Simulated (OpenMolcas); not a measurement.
## Mn⁴⁺: multiconfigurational calculation

Mn⁴⁺, among 5 point charges of −2 e at 1.77 Å, trigonal bipyramid (D3h), axial distortion 1.03, whose field is part of the energies. Computed at this level: state-averaged CASSCF, active space 3 electrons in the shell 3d, basis ANO-RCC-VDZP, DKH2 scalar Hamiltonian, spin-orbit coupling by RASSI with atomic mean-field integrals (OpenMolcas).

### Input file
```
&GATEWAY
Coord
1

Mn 0.0 0.0 0.0
Basis=ANO-RCC-VDZP
Group=NoSym
NoMove
AngMom=0.0 0.0 0.0
AMFI
XField
5 Angstrom 0
1.770000 0.000000 0.000000 -2.000000
-0.885000 1.532865 0.000000 -2.000000
-0.885000 -1.532865 0.000000 -2.000000
0.000000 0.000000 1.823100 -2.000000
0.000000 0.000000 -1.823100 -2.000000
&SEWARD
&RASSCF
FileOrb=start.orb
Symmetry=1
Spin=4
nActEl=3 0 0
Inactive=9
Ras2=5
CIRoot=10 10 1
SDav=10
CIMx=300
Iter=120 100
PrWF=0.3
OrbListing=Nothing
MaxOrb=0
>>> COPY $Project.JobIph JOB001
&RASSCF
FileOrb=start.orb
Symmetry=1
Spin=2
nActEl=3 0 0
Inactive=9
Ras2=5
CIRoot=40 40 1
SDav=40
CIMx=300
Iter=120 100
PrWF=0.3
OrbListing=Nothing
MaxOrb=0
>>> COPY $Project.JobIph JOB002
&RASSI
NrOfJobIphs=2 10 40
1 2 3 4 5 6 7 8 9 10
1 2 3 4 5 6 7 8 9 10 11 12 13 14 15 16 17 18 19 20 21 22 23 24 25 26 27
28 29 30 31 32 33 34 35 36 37 38 39 40
IphNames
JOB001
JOB002
EJob
SpinOrbit
DIPRint=1.0
SOCoupling=1000.0
Subsets=2
Property=9
'ANGMOM' 1 'ANGMOM' 2 'ANGMOM' 3 'MLTPL  1' 1 'MLTPL  1' 2 'MLTPL  1' 3
'AMFI' 1 'AMFI' 2 'AMFI' 3
SOProperty=3
'ANGMOM' 1 'ANGMOM' 2 'ANGMOM' 3
```

The file start.orb holds starting orbitals from an earlier step. A driver script formed the levels outside the program, from RASSI's spin-orbit matrix and the active-space energies, averaged over the components of each term or state.

Run as:
```bash
OMP_NUM_THREADS=1 MOLCAS_MEM=1689 MOLCAS_PROJECT=a pymolcas a.inp > a.log  # once for each step of the input, in one work folder
```

### The program's output (extracts)
```
--- SEWARD ---
Basis set label: MN.ANO-RCC...5S4P2D1F.

      Electronic valence basis set:
      ------------------
      Associated Effective Charge  25.000000 au
      Associated Actual Charge     25.000000 au
      Nuclear Model: Point charge

      Shell  nPrim  nBasis  Cartesian Spherical Contaminant
         s      21       5        X
         p      15       4        X
         d      10       2                 X
         f       6       1                 X
                  Relativistic Douglas-Kroll-Hess integrals:
                    - DKH order of Hamiltonian: 2
                    - DKH order of Properties : 0
                  Atomic mean-field integrals
--- RASSCF ---
Wave function specifications:
      -----------------------------

      Number of closed shell electrons          18
      Number of electrons in active shells       3
      Max number of holes in RAS1 space          0
      Max nr of electrons in RAS3 space          0
      Number of inactive orbitals                9
      Number of active orbitals                  5
      Number of secondary orbitals              20
      Spin quantum number                      1.5
      State symmetry                             1
Orbital specifications:
      -----------------------

      Symmetry species                           1
                                                 a
      Frozen orbitals                            0
      Inactive orbitals                          9
      Active orbitals                            5
      RAS1 orbitals                              0
      RAS2 orbitals                              5
      RAS3 orbitals                              0
      Secondary orbitals                        20
      Deleted orbitals                           0
      Number of basis functions                 34
      Number of CSFs                            10
      Number of root(s) required                10
      Iter CI   SX   CI       RASSCF       Energy    max ROT     max BLB   max BLB  Level Ln srch  Step   QN
          iter iter root      energy       change     param      element    value   shift minimum  type update
 Nr of preliminary CI iterations:   1
      Total energies have been shifted. Add                -1000.00 au
        1   1    7    0  -164.94430201    0.00E+00  -2.45E-01*   9  22 1 -5.99E-01*  0.00   0.00    SX    NO
        2   1    8    0  -165.33264473   -3.88E-01* -3.88E-02    8  21 1  2.10E-01*  0.11   0.00    SX    NO
        3   1    8    0  -165.34653979   -1.39E-02* -2.41E-02    9  22 1 -3.89E-02*  0.03   0.00    SX    NO
        4   1    7    0  -165.34806948   -1.53E-03* -1.06E-02    7  20 1  2.13E-02*  0.06   0.00    SX    NO
        5   1    7    0  -165.34839265   -3.23E-04* -3.66E-03    9  22 1 -9.14E-03*  0.04   0.68    QN   YES
        6   1    6    0  -165.34848401   -9.14E-05*  1.62E-03   12  16 1  3.93E-04*  0.05   1.00    QN   YES
        7   1    6    0  -165.34848404   -2.52E-08*  1.73E-03   12  16 1 -4.14E-04*  0.05   0.50    SX   YES
        8   1    5    0  -165.34848398    6.17E-08*  1.32E-03   12  16 1  4.48E-04*  0.05   0.49    SX   YES
        9   1    5    0  -165.34848453   -5.56E-07* -4.16E-04   12  16 1 -2.07E-04*  0.05   0.68    QN   YES
       10   1    4    0  -165.34848468   -1.51E-07*  7.70E-06   14  17 1 -3.31E-06   0.05   1.00    QN   YES
       11   1    3    0  -165.34848468   -4.30E-11  -2.35E-06   14  17 1  1.51E-06   0.05   0.72    QN   YES
      Convergence after 11 iterations
       12   1    3    0  -165.34848468   -7.73E-12  -2.35E-06    7  14 1  3.40E-07   0.05   0.72    QN   YES
      Natural orbitals and occupation numbers for root  1
      sym 1:   1.000000   1.000000   0.000000   1.000000  -0.000000
      Natural orbitals and occupation numbers for root  2
      sym 1:  -0.000000   1.000000  -0.000000   1.000000   1.000000
      Natural orbitals and occupation numbers for root  3
      sym 1:   1.000000   0.247435   0.752565   0.752565   0.247435
::    RASSCF root number  1 Total energy:  -1165.38742670
::    RASSCF root number  2 Total energy:  -1165.38742670
::    RASSCF root number  3 Total energy:  -1165.37684976
::    RASSCF root number  4 Total energy:  -1165.37684976
::    RASSCF root number  5 Total energy:  -1165.36811691
::    RASSCF root number  6 Total energy:  -1165.36802232
::    RASSCF root number  7 Total energy:  -1165.36799807
::    RASSCF root number  8 Total energy:  -1165.28750533
::    RASSCF root number  9 Total energy:  -1165.28750533
::    RASSCF root number 10 Total energy:  -1165.27714598
--- RASSCF ---
Wave function specifications:
      -----------------------------

      Number of closed shell electrons          18
      Number of electrons in active shells       3
      Max number of holes in RAS1 space          0
      Max nr of electrons in RAS3 space          0
      Number of inactive orbitals                9
      Number of active orbitals                  5
      Number of secondary orbitals              20
      Spin quantum number                      0.5
      State symmetry                             1
Orbital specifications:
      -----------------------

      Symmetry species                           1
                                                 a
      Frozen orbitals                            0
      Inactive orbitals                          9
      Active orbitals                            5
      RAS1 orbitals                              0
      RAS2 orbitals                              5
      RAS3 orbitals                              0
      Secondary orbitals                        20
      Deleted orbitals                           0
      Number of basis functions                 34
      Number of CSFs                            40
      Number of root(s) required                40
      Iter CI   SX   CI       RASSCF       Energy    max ROT     max BLB   max BLB  Level Ln srch  Step   QN
          iter iter root      energy       change     param      element    value   shift minimum  type update
 Nr of preliminary CI iterations:   1
      Total energies have been shifted. Add                -1000.00 au
        1   1    7    0  -165.21519573    0.00E+00   1.57E-02   11  24 1 -1.22E-02*  0.04   0.00    SX    NO
        2   1    7    0  -165.21588943   -6.94E-04* -4.52E-03    9  22 1 -1.21E-02*  0.02   0.00    SX    NO
        3   1    6    0  -165.21596687   -7.74E-05* -2.27E-03    8  20 1  4.52E-03*  0.03   0.00    SX    NO
        4   1    6    0  -165.21598305   -1.62E-05*  1.04E-03    7  21 1 -2.15E-03*  0.03   0.00    SX    NO
        5   1    6    0  -165.21598654   -3.49E-06* -4.75E-04    7  21 1  9.86E-04*  0.03   0.67    QN   YES
        6   1    5    0  -165.21598768   -1.14E-06*  1.82E-04   12  16 1 -4.73E-05   0.03   0.98    QN   YES
        7   1    5    0  -165.21598768   -4.86E-09   7.70E-05    9  22 1 -4.60E-05   0.03   0.56    QN   YES
      Convergence after  7 iterations
        8   1    5    0  -165.21598769   -8.12E-09   7.70E-05   14  17 1  4.95E-07   0.03   0.56    QN   YES
      Natural orbitals and occupation numbers for root  1
      sym 1:   0.587215   0.827817   0.174549   0.823086   0.587334
      Natural orbitals and occupation numbers for root  2
      sym 1:   0.587331   0.823086   0.174549   0.827817   0.587218
      Natural orbitals and occupation numbers for root  3
      sym 1:   0.949614   0.837830   0.185591   0.832327   0.194638
::    RASSCF root number  1 Total energy:  -1165.28982342
::    RASSCF root number  2 Total energy:  -1165.28982342
::    RASSCF root number  3 Total energy:  -1165.28708983
::    RASSCF root number  4 Total energy:  -1165.28708983
::    RASSCF root number  5 Total energy:  -1165.28601781
::    RASSCF root number  6 Total energy:  -1165.28601781
::    RASSCF root number  7 Total energy:  -1165.28556950
::    RASSCF root number  8 Total energy:  -1165.28199694
::    RASSCF root number  9 Total energy:  -1165.28190442
::    RASSCF root number 10 Total energy:  -1165.26441727
::    RASSCF root number 11 Total energy:  -1165.26441727
::    RASSCF root number 12 Total energy:  -1165.26202105
::    RASSCF root number 13 Total energy:  -1165.25466452
::    RASSCF root number 14 Total energy:  -1165.25466452
::    RASSCF root number 15 Total energy:  -1165.25356059
::    RASSCF root number 16 Total energy:  -1165.25356058
::    RASSCF root number 17 Total energy:  -1165.25246833
::    RASSCF root number 18 Total energy:  -1165.25246833
::    RASSCF root number 19 Total energy:  -1165.25059984
::    RASSCF root number 20 Total energy:  -1165.25059984
::    RASSCF root number 21 Total energy:  -1165.24857798
::    RASSCF root number 22 Total energy:  -1165.24854186
::    RASSCF root number 23 Total energy:  -1165.24454300
::    RASSCF root number 24 Total energy:  -1165.24184438
::    RASSCF root number 25 Total energy:  -1165.23774638
::    RASSCF root number 26 Total energy:  -1165.23774638
::    RASSCF root number 27 Total energy:  -1165.22863256
::    RASSCF root number 28 Total energy:  -1165.22863256
::    RASSCF root number 29 Total energy:  -1165.16406732
::    RASSCF root number 30 Total energy:  -1165.16406732
--- RASSI ---
SPIN-FREE ENERGIES:
  (Shifted by EMIN (a.u.) =      -1165.3874266982)

 SF State       Relative EMIN(au)   Rel lowest level(eV)    D:o, cm**(-1)      L_eff

     1             0.0000000000        0.0000000000              0.0000         3.0
     2             0.0000000006        0.0000000173              0.0001         3.0
     3             0.0105769418        0.2878132489           2321.3704         3.0
     4             0.0105769418        0.2878132489           2321.3704         3.0
     5             0.0193097900        0.5254461551           4238.0091         3.0
     6             0.0194043746        0.5280199328           4258.7680         3.0
     7             0.0194286313        0.5286799908           4264.0917         3.0
    11             0.0976032751        2.6559204170          21421.4428         4.1
    12             0.0976032751        2.6559204170          21421.4428         4.1
     8             0.0999213723        2.7189990554          21930.2063         1.0
     9             0.0999213723        2.7189990554          21930.2063         1.0
    13             0.1003368692        2.7303053030          22021.3974         4.0
    14             0.1003368697        2.7303053167          22021.3975         4.0
    15             0.1014088847        2.7594763309          22256.6776         4.0
    16             0.1014088847        2.7594763309          22256.6776         4.0
    17             0.1018572019        2.7716756639          22355.0718         3.9
    18             0.1054297592        2.8688898989          23139.1575         4.0
    19             0.1055222767        2.8714074283          23159.4628         4.0
    10             0.1102807227        3.0008913418          24203.8210         1.0
    20             0.1230094238        3.3472569442          26997.4480         5.0
    21             0.1230094238        3.3472569442          26997.4480         5.0
    22             0.1254056443        3.4124614243          27523.3576         3.0
    23             0.1327621788        3.6126429263          29137.9303         2.0
    24             0.1327621788        3.6126429263          29137.9303         2.0
    25             0.1338661130        3.6426825064          29380.2158         4.3
    26             0.1338661130        3.6426825064          29380.2158         4.3
    27             0.1349583707        3.6724043519          29619.9387         3.9
    28             0.1349583707        3.6724043519          29619.9387         3.9
    29             0.1368268599        3.7232485346          30030.0246         4.9
    30             0.1368268599        3.7232485346          30030.0246         4.9
    31             0.1388487221        3.7782662058          30473.7721         5.0
    32             0.1388848431        3.7792491102          30481.6997         5.0
    33             0.1428836972        3.8880634726          31359.3468         4.0
    34             0.1455823204        3.9614967512          31951.6261         2.1
    35             0.1496803165        4.0730089058          32851.0323         3.1
    36             0.1496803165        4.0730089058          32851.0323         3.1
    37             0.1587941420        4.3210087322          34851.2858         3.2
    38             0.1587941420        4.3210087322          34851.2858         3.2
    39             0.2233593759        6.0779182482          49021.7167         3.0
    40             0.2233593759        6.0779182482          49021.7167         3.0
Eigenvalues of complex Hamiltonian:
   -----------------------------------
  (Shifted by EMIN (a.u.) =      -1165.3874266982)

 SO State       Relative EMIN(au)   Rel lowest level(eV)    D:o, cm**(-1)     J-value

     1            -0.0022768266        0.0000000000              0.0000         2.4
     2            -0.0022768266        0.0000000000              0.0000         2.4
     3            -0.0011919566        0.0295208170            238.1014         2.5
     4            -0.0011919566        0.0295208170            238.1014         2.5
     5             0.0001618583        0.0663599946            535.2295         2.5
     6             0.0001618583        0.0663599946            535.2295         2.5
     7             0.0017706512        0.1101374796            888.3187         2.5
     8             0.0017706512        0.1101374796            888.3187         2.5
     9             0.0089659740        0.3059321890           2467.5095         2.6
    10             0.0089659740        0.3059321890           2467.5095         2.6
    11             0.0101341141        0.3377189003           2723.8866         3.3
    12             0.0101341141        0.3377189003           2723.8866         3.3
    13             0.0107297731        0.3539276081           2854.6187         3.2
    14             0.0107297731        0.3539276081           2854.6187         3.2
    15             0.0117532257        0.3817771703           3079.2405         3.3
    16             0.0117532257        0.3817771703           3079.2405         3.3
    17             0.0165346930        0.5118875261           4128.6513         1.9
    18             0.0165346930        0.5118875261           4128.6513         1.9
    19             0.0185409344        0.5664801336           4568.9704         2.3
    20             0.0185409344        0.5664801336           4568.9704         2.3
    21             0.0196745123        0.5973263602           4817.7620         3.5
    22             0.0196745123        0.5973263602           4817.7620         3.5
    23             0.0200830434        0.6084430575           4907.4242         4.0
    24             0.0200830434        0.6084430575           4907.4242         4.0
    25             0.0204242274        0.6177271474           4982.3054         2.2
    26             0.0204242274        0.6177271474           4982.3054         2.2
    27             0.0222066748        0.6662300128           5373.5074         1.7
    28             0.0222066748        0.6662300128           5373.5074         1.7
    29             0.0960206262        2.6748099556          21573.7972         1.8
    30             0.0960206262        2.6748099556          21573.7972         1.8
    31             0.0985332076        2.7431807784          22125.2451         1.2
    32             0.0985332076        2.7431807784          22125.2451         1.2
    33             0.0989528619        2.7546001537          22217.3486         1.8
    34             0.0989528619        2.7546001537          22217.3486         1.8
    35             0.0991681995        2.7604597882          22264.6097         1.7
    36             0.0991681995        2.7604597882          22264.6097         1.7
    37             0.0993872943        2.7664216610          22312.6955         3.2
    38             0.0993872943        2.7664216610          22312.6955         3.2
    39             0.0998563291        2.7791847462          22415.6367         3.4
    40             0.0998563291        2.7791847462          22415.6367         3.4
    41             0.0998861250        2.7799955351          22422.1761         1.7
Weights of the five most important spin-orbit-free states for each spin-orbit state.

 SO State  Total energy (au)           Spin-free states, spin, and weights
 -------------------------------------------------------------------------------------------------------
    1        -0.002277       1 1.5  0.4889    2 1.5  0.4889    3 1.5  0.0107    4 1.5  0.0107    5 1.5  0.0003
    2        -0.002277       1 1.5  0.4889    2 1.5  0.4889    3 1.5  0.0107    4 1.5  0.0107    5 1.5  0.0003
    3        -0.001192       1 1.5  0.4819    2 1.5  0.4819    3 1.5  0.0145    4 1.5  0.0145    6 1.5  0.0032
    4        -0.001192       1 1.5  0.4819    2 1.5  0.4819    3 1.5  0.0145    4 1.5  0.0145    6 1.5  0.0032
    5         0.000162       2 1.5  0.4844    1 1.5  0.4844    3 1.5  0.0116    4 1.5  0.0116    6 1.5  0.0038
    6         0.000162       2 1.5  0.4844    1 1.5  0.4844    3 1.5  0.0116    4 1.5  0.0116    6 1.5  0.0038
    7         0.001771       2 1.5  0.4970    1 1.5  0.4970    6 1.5  0.0027    7 1.5  0.0027   18 0.5  0.0003
    8         0.001771       2 1.5  0.4970    1 1.5  0.4970    6 1.5  0.0027    7 1.5  0.0027   18 0.5  0.0003
    9         0.008966       4 1.5  0.4652    3 1.5  0.4652    5 1.5  0.0645    2 1.5  0.0022    1 1.5  0.0022
   10         0.008966       4 1.5  0.4652    3 1.5  0.4652    5 1.5  0.0645    2 1.5  0.0022    1 1.5  0.0022
   11         0.010134       4 1.5  0.4839    3 1.5  0.4839    5 1.5  0.0146    2 1.5  0.0085    1 1.5  0.0085
   12         0.010134       4 1.5  0.4839    3 1.5  0.4839    5 1.5  0.0146    2 1.5  0.0085    1 1.5  0.0085
```

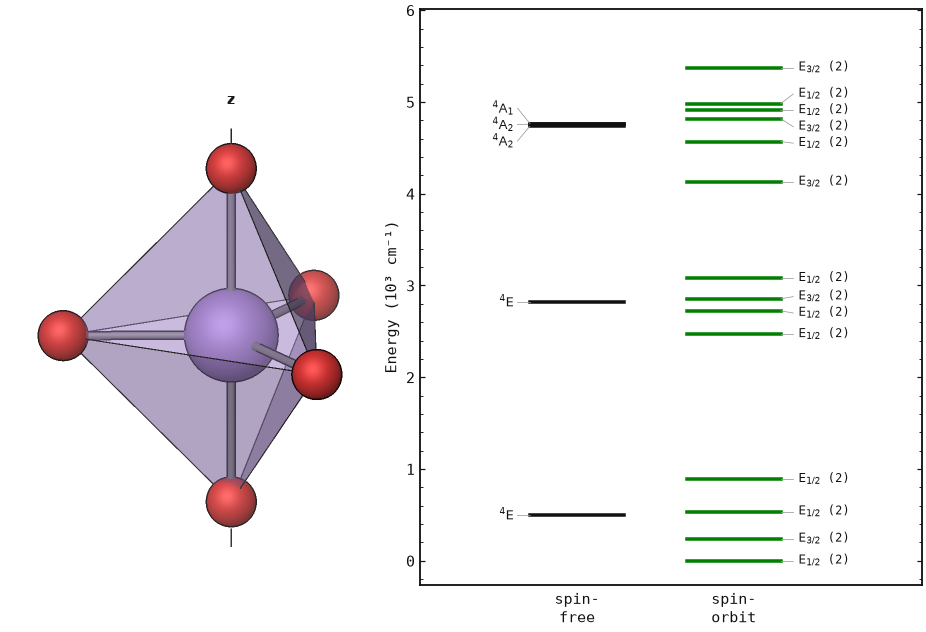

Fig. 1: Mn⁴⁺ (3d³) among 5 point charges of −2 e at 1.77 Å, arranged as: trigonal bipyramid (D3h), axial distortion 1.03, with its levels. Labels give the representation in O, Td, D4 or D3 as the site allows (double group for half-integer spin) where it could be assigned and, in brackets, the degeneracy; spin-free states, where drawn, share the zero of the spin-orbit levels. The ground level is E₁/₂, a Kramers doublet, 100 % from states of spin multiplicity 4. Its principal g values are 0.03, 0.03 and 1.97, easy-axis. The next level lies at 238 cm⁻¹ (E₃/₂). The lowest spin-free state is ⁴E, from the free-ion F term; of the same spin there follow at 2,320 cm⁻¹ (⁴E), 4,240 cm⁻¹ (⁴A₂) and 4,260 cm⁻¹ (⁴A₂) above it.

### Key numbers

- outcome: converged
- energy of the lowest spin-free term: −1165.38743 hartree
- energy of the lowest spin-orbit level: −1165.38970 hartree
- largest spread among components of a term: 0.0 cm⁻¹
- hardware: 1 thread of Intel Xeon (Sapphire Rapids), 360 GiB of memory available, shared host
- wall time: 14 s

### Notes

Without dynamic correlation the splittings between terms come out too large, often by 20 to 50 %. To bear in mind: point charges lack covalency, field too small at true ligand charges.
